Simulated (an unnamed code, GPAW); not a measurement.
# CdCO3: muon and muonium states

Wanted: stable muon positions in CdCO3, their energies and their couplings to electrons and nuclei. The muon is a hydrogen atom in the runs.

Calculated with the unnamed code; DFT, PBE, plane-wave PAW, PAW set soft_1, spin-polarised where the cell is neutral, scalar-relativistic.

## Step 1: The structure

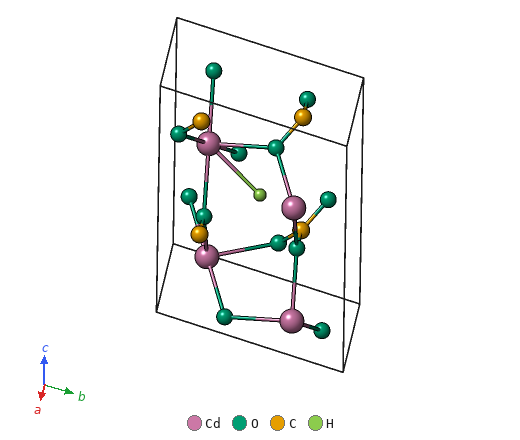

The starting structure, seen slightly off an axis (cadmium pink, oxygen teal, carbon orange, hydrogen green).

The cell holds 21 atoms: 4 Cd, 12 O, 4 C and 1 H. Its edges and angles: a = 4.920 Å, b = 6.131 Å, c = 7.861 Å, α = 106.1°, β = 90.0°, γ = 90.0°. It derives from CdCO3 (Otavite). Nearest the centre at fractional (0.077, 0.284, 0.872): H21 at 0.00 Å, C19 at 1.88 Å, O8 at 1.89 Å, O9 at 1.91 Å, O16 at 2.05 Å, Cd1 at 2.27 Å, O14 at 2.34 Å, O6 at 2.40 Å. The cell carries charge +1.

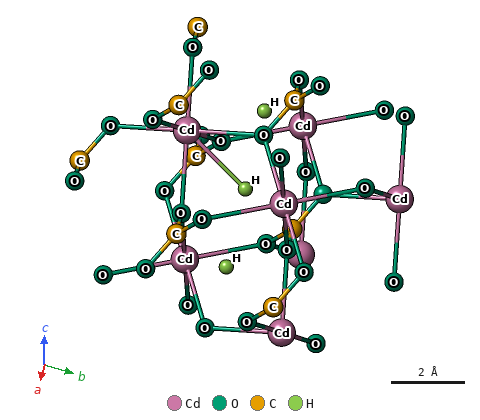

The atoms within 5 Å of the centre. Bonds to atoms that aren't drawn are left out.

## Step 2: Start at (0.077, 0.284, 0.872), cell charge +1

The muon is put into a void, 1.88 Å from the nearest atom. The cell has one electron fewer, as for a bare positive muon.

Contents of input.yaml:

```yaml
crystal:
  lattice:
    - [4.9204, 0.0, 0.0]
    - [0.0, 2.84079426, -5.43266667]
    - [0.0, 5.68158853, 5.43266667]
  atoms:
    - { symbol: Cd, position: [0.0, 0.0, 0.0] }
    - { symbol: Cd, position: [0.5, 0.5, 0.5] }
    - { symbol: Cd, position: [0.0, 0.0, 0.5] }
    - { symbol: Cd, position: [0.5, 0.5, 0.0] }
    - { symbol: O, position: [0.1307, 0.6307, 0.3807] }
    - { symbol: O, position: [0.6307, 0.1307, 0.8807] }
    - { symbol: O, position: [0.6307, 0.8693, 0.6193] }
    - { symbol: O, position: [0.1307, 0.3693, 0.1193] }
    - { symbol: O, position: [0.2386, 0.0, 0.75] }
    - { symbol: O, position: [0.7386, 0.5, 0.25] }
    - { symbol: O, position: [0.8693, 0.3693, 0.6193] }
    - { symbol: O, position: [0.3693, 0.8693, 0.1193] }
    - { symbol: O, position: [0.3693, 0.1307, 0.3807] }
    - { symbol: O, position: [0.8693, 0.6307, 0.8807] }
    - { symbol: O, position: [0.7614, 0.0, 0.25] }
    - { symbol: O, position: [0.2614, 0.5, 0.75] }
    - { symbol: C, position: [0.0, 0.5, 0.25] }
    - { symbol: C, position: [0.5, 0.0, 0.75] }
    - { symbol: C, position: [0.0, 0.5, 0.75] }
    - { symbol: C, position: [0.5, 0.0, 0.25] }
    - { symbol: H, position: [0.07683, 0.28375, 0.87186] }
total_charge: 1
kpoints:
  mp_grid: { grid: [2, 2, 2] }
scf:
  lower_state_search: "off"
  occupations: { method: fermi_dirac, width: 0.02 }
hamiltonian:
  xc: pbe
  pseudopotentials: { kind: paw, paw: { folder: soft_1 } }
output:
  forces: true
# [... lines on directions and stored grids left out ...]
relax:
  f_tol: 0.03
  max_steps: 35
```

On the command line:

```
> dft run input.yaml --threads 4 --pin off --max-ram 8192MiB --backend cpu --events-out ev --progress --plain --runs-dir out
```

Numbers of over 12 decimals in the logs are rounded to 6 here.

The log of the run:

```text
Engine: dft, aarch64-unknown-linux-gnu
Pseudopotentials: kind: paw
Pseudopotential: Cd, paw, valence charge 20, recommended cutoff 420 eV (normal), soft_1/Cd.paw
Pseudopotential: O, paw, valence charge 6, recommended cutoff 420 eV (normal), soft_1/O.paw
Pseudopotential: C, paw, valence charge 4, recommended cutoff 420 eV (normal), soft_1/C.paw
Pseudopotential: H, paw, valence charge 1, recommended cutoff 420 eV (normal), soft_1/H.paw
Functional definition: PBE
  parameter kappa = 0.804
  parameter beta = 0.066725
  exchange = pbe_x(kappa = kappa, mu = beta*pi^2/3)
  correlation = pbe_c(beta = beta)
Crystal: 21 atoms, lattice volume = 227.811 Å³
Basis set: ecut = 420 eV, 4443 PW (Γ), exchange–correlation on 72×90×108 points (8 copies of the dense FFT grid, shifted against one another)
Bands: 105, of which v1, the nominal top of the filled ones, is band 84 counted from 1 (83 counted from 0)
Symmetry: 1 space group operations
Space group: P1 (ITA 1), of the structure as read, at distance tolerance 6.1e-5 Å
k-points: 8
Non-local potential: Cd, projectors of the file, l = 0: 3, l = 1: 2, l = 2: 2, l = 3: 1
Non-local potential: O, projectors of the file, l = 0: 2, l = 1: 2, l = 2: 1
Non-local potential: C, projectors of the file, l = 0: 2, l = 1: 2, l = 2: 1
Non-local potential: H, projectors of the file, l = 0: 2, l = 1: 1
PAW form: soft (Blöchl's): semilocal exchange-correlation on the pseudo side does not see the compensation charge
PAW one-centre angular grid: Cd, 590 points (default); XC on 64 Gauss nodes
PAW one-centre angular grid: O, 110 points (default); XC on 64 Gauss nodes
PAW one-centre angular grid: C, 110 points (default); XC on 64 Gauss nodes
PAW one-centre angular grid: H, 110 points (default); XC on 64 Gauss nodes
Initial density: superposition of atomic densities (chi_scale 0.1, normalization cell, long waves kept (reshape's long-wave potential 0.05 eV rms))
Initial wavefunctions: pseudopotential atomic-orbital guess
Functional: x = pbe(κ = 0.804, μ = 0.219515), c = pbe(β = 0.066725)
SCF iter   1: F=—  HF=-40865.600961 eV  |F-HF|=—  |Δ(HF+E_count)|=         —  Δρ=1.35e-1  dr2=4.19e1  ethr=3.10e-3  ⟨swp⟩=6.0  Hψ=3023  notcnv=0  defer=30
preconditioner: auto → Resta (q_TF=auto, 2.593 Å⁻¹)  ε∞=3.9  [insulator: Δε(μ)=1.727 eV  Ē_g=16.709 eV  σ=0.020 eV  W_gap=1.00  n_scr=66 (ndim 8)  ℏωp=28.7 eV  f_vac=0.012  D(μ)=0.00/eV (n_scr^D=0)  ε∞_Penn≈3.9]
SCF iter   2: F=—  HF=-40851.335435 eV  |F-HF|=—  |Δ(HF+E_count)|=    1.43e1  Δρ=4.79e-2  dr2=5.75e0  ethr=3.10e-3  ⟨swp⟩=3.0  Hψ=1762  notcnv=0  defer=106
SCF iter   3: F=—  HF=-40849.515049 eV  |F-HF|=—  |Δ(HF+E_count)|=    1.82e0  Δρ=1.69e-2  dr2=6.62e-1  ethr=3.10e-3  ⟨swp⟩=2.9  Hψ=1290  notcnv=0  defer=104
[...]
relax step  18: F+E_penalty+E_count = -40852.65315066 eV  Δ(F+E_penalty+E_count) = -1.569e-4 eV  max|allowed force component| = 2.057e-2 eV/Å  Δτ_max = 0.0052 Å  (6 SCF iters, accepted)
NSCF: frozen V_eff on 8 k-points
[...]
SCF converged after 6 iterations
Free energy (F): -40852.653151 eV
Harris-Foulkes:  -40852.653151 eV  (|F-HF|=6.14e-9)
Internal energy: -40852.653151 eV  (E = F + TS)
E sigma→0 (E₀):  -40852.653151 eV
Fermi energy:    8.899771 eV
[...]
--- Forces (eV/Å), atoms counted from 1 ---
  atom   1  Cd     0.00173337     0.00122113    -0.00036353
  atom   2  Cd     0.00258394    -0.00426755    -0.00365274
  atom   3  Cd    -0.00089525    -0.00210897     0.00208148
  atom   4  Cd    -0.00432830    -0.00313835    -0.00531899
  atom   5  O     -0.00602223    -0.00213695    -0.00408577
  atom   6  O     -0.00221936    -0.00626682     0.00669310
  atom   7  O     -0.01500678    -0.00274558     0.00130270
  atom   8  O      0.00467207     0.00111484    -0.00815680
[...]
atom  18  C      0.00887995     0.02057384    -0.00971684
  atom  19  C     -0.00342139    -0.01136644     0.00102834
  atom  20  C     -0.01067569    -0.00852496    -0.00446355
  atom  21  H     -0.00641530     0.00078887    -0.00706054
  max |Σ_I F_I| component: 1.03e-4 eV/Å
--- Band table (eV; the first three rows and the last of 8) ---
  k-point 0: bands = [... 80 lower, 6.4083, 6.5029, 6.6368, 7.3708, 10.3448, 11.5972, 12.2425, 12.5537, ... 17 higher]
  k-point 1: bands = [... 80 lower, 6.2540, 6.3410, 6.8977, 7.0376, 11.2430, 11.3079, 11.6771, 12.0324, ... 17 higher]
  k-point 2: bands = [... 80 lower, 6.3169, 6.5411, 6.6627, 6.7792, 11.4888, 11.5766, 11.6214, 11.8042, ... 17 higher]
  k-point 7: bands = [... 80 lower, 6.4125, 7.0002, 7.1680, 7.2533, 11.9308, 12.3355, 12.5034, 12.6892, ... 17 higher]
--- Relaxed structure (18 steps of the walk, 18 accepted, 0 SCFs on fresh bases) ---
  F+E_penalty+E_count = -40852.65315066 eV   max|allowed force component| = 2.057e-2 eV/Å
  atoms:
    - { symbol: Cd, position: [-0.011726, 0.00484191, 0.00891523] }
    - { symbol: Cd, position: [0.488157, 0.491321, 0.508366] }
    - { symbol: Cd, position: [-0.022010, -0.014939, 0.484394] }
    - { symbol: Cd, position: [0.502125, 0.519959, 0.025359] }
    - { symbol: O, position: [0.135620, 0.629584, 0.390195] }
    - { symbol: O, position: [0.645969, 0.147687, 0.881569] }
    - { symbol: O, position: [0.628720, 0.858581, 0.633789] }
    - { symbol: O, position: [0.127909, 0.370601, 0.125394] }
    - { symbol: O, position: [0.248462, 0.051327, 0.745100] }
    - { symbol: O, position: [0.738509, 0.503756, 0.263425] }
    - { symbol: O, position: [0.847483, 0.359304, 0.626183] }
    - { symbol: O, position: [0.352759, 0.878317, 0.115923] }
    - { symbol: O, position: [0.350104, 0.129414, 0.384627] }
    - { symbol: O, position: [0.849752, 0.644231, 0.876344] }
    - { symbol: O, position: [0.742716, 0.00326806, 0.250376] }
    - { symbol: O, position: [0.238323, 0.464185, 0.767482] }
    - { symbol: C, position: [0.000226302, 0.499467, 0.259032] }
    - { symbol: C, position: [0.521784, 0.014558, 0.753312] }
    - { symbol: C, position: [-0.026727, 0.493032, 0.757123] }
    - { symbol: C, position: [0.481049, 0.005397, 0.251235] }
    - { symbol: H, position: [0.237624, 0.229859, 0.763717] }
```

The job ended after 49 s (4 threads of Arm Neoverse V2, shared host; peak memory 0.82 GiB; 3.1 min of CPU time).

Relaxation path:

| step | energy less that of the first step (eV) | largest force component (eV/Å) |
| --- | --- | --- |
| 1 | 0.0000 | 2.1327 |
| 2 | -0.8383 | 1.8529 |
| 3 | -1.6088 | 1.9638 |
| 4 | -2.4329 | 2.4242 |
| 5 | -2.4844 | 6.5141 |
| 6 | -2.9608 | 1.2668 |
| 7 | -3.0513 | 0.7412 |
| 8 | -3.0956 | 0.6183 |
| 9 | -3.1160 | 0.3215 |
| 10 | -3.1451 | 0.1489 |
| 11 | -3.1657 | 0.4788 |
| 12 | -3.1904 | 0.4187 |
| 13 | -3.2284 | 0.7644 |
| 14 | -3.2360 | 0.9557 |
| 15 | -3.2729 | 0.3228 |
| 16 | -3.2759 | 0.0924 |
| 17 | -3.2765 | 0.0490 |
| 18 | -3.2766 | 0.0206 |

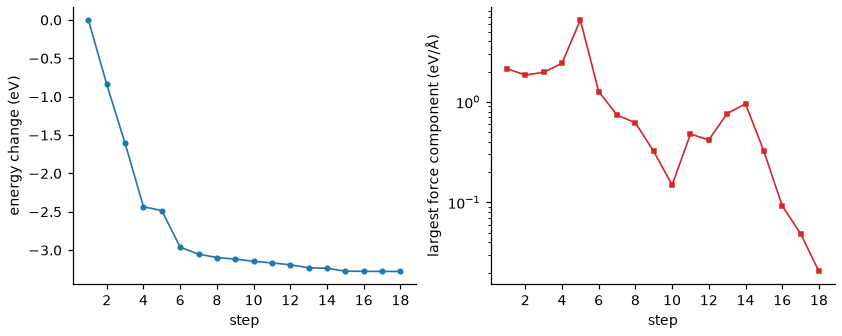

Energy and largest force along the relaxation.

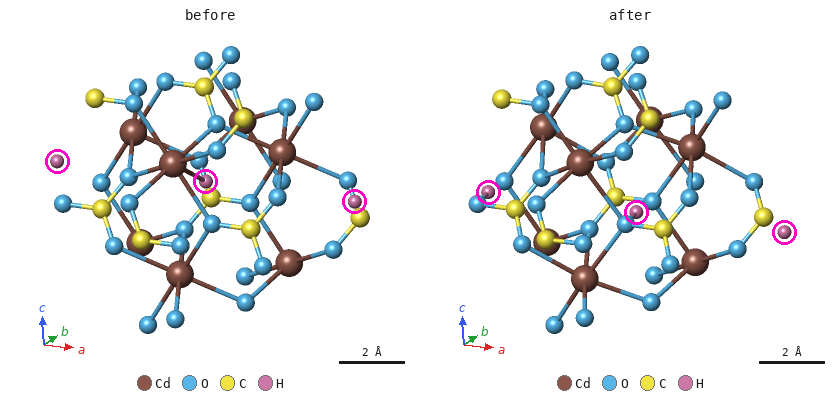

Before and after: the atoms that start within 5 Å of the centre. H21, which moves most, is ringed if it is among them. Bonds to atoms that aren't drawn are left out.

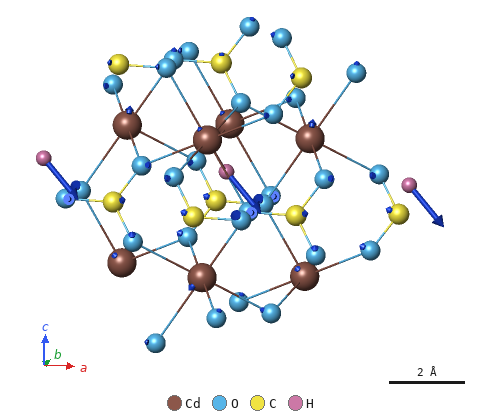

Displacements in the relaxation near the centre, exaggerated; the longest in the cell stands for 1.14 Å. Bonds to atoms that aren't drawn are left out.

The atoms that moved most (Å):

| atom | dx | dy | dz | length |
| --- | --- | --- | --- | --- |
| H21 | 0.791 | -0.768 | -0.295 | 1.141 |
| O9 | 0.049 | 0.118 | -0.305 | 0.331 |
| O16 | -0.114 | -0.002 | 0.290 | 0.311 |
| Cd4 | 0.010 | 0.201 | 0.029 | 0.203 |
| Cd3 | -0.108 | -0.131 | -0.004 | 0.170 |
| C19 | -0.132 | 0.021 | 0.077 | 0.154 |
| O7 | -0.010 | 0.052 | 0.137 | 0.147 |
| O11 | -0.107 | 0.011 | 0.092 | 0.142 |

Final coordinates:

```
Cd O C H
1.0
     4.92040    0.00000    0.00000
     0.00000    2.84079   -5.43267
     0.00000    5.68159    5.43267
Cd O C H
4 12 4 1
Direct
  0.98827 0.00484 0.00892
  0.48816 0.49132 0.50837
  0.97799 0.98506 0.48439
  0.50213 0.51996 0.02536
  0.13562 0.62958 0.39020
  0.64597 0.14769 0.88157
  0.62872 0.85858 0.63379
  0.12791 0.37060 0.12539
  0.24846 0.05133 0.74510
  0.73851 0.50376 0.26342
  0.84748 0.35930 0.62618
  0.35276 0.87832 0.11592
  0.35010 0.12941 0.38463
  0.84975 0.64423 0.87634
  0.74272 0.00327 0.25038
  0.23832 0.46419 0.76748
  0.00023 0.49947 0.25903
  0.52178 0.01456 0.75331
  0.97327 0.49303 0.75712
  0.48105 0.00540 0.25123
  0.23762 0.22986 0.76372
```

Nearest to the muon at the end: O 1.06 Å, O 1.43 Å, C 1.91 Å, C 2.08 Å, O 2.33 Å, O 2.44 Å. The second moment of the nuclear dipoles gives a zero-field width Δ of 0.024 μs⁻¹, carried by rare isotopes, so the decay isn't the Gaussian Kubo-Toyabe form.

(Continued in part 2 of 3.)

[Logs are printed without paths, hosts, clocks, repeated set-up lines and the standing remarks that a program may print on its own settings, such as how far it seeks lower states.]

[Hosts, paths, dates, database ids (printed as entryN), source tags and the programs' standing remarks are cut or masked in the printed files.]
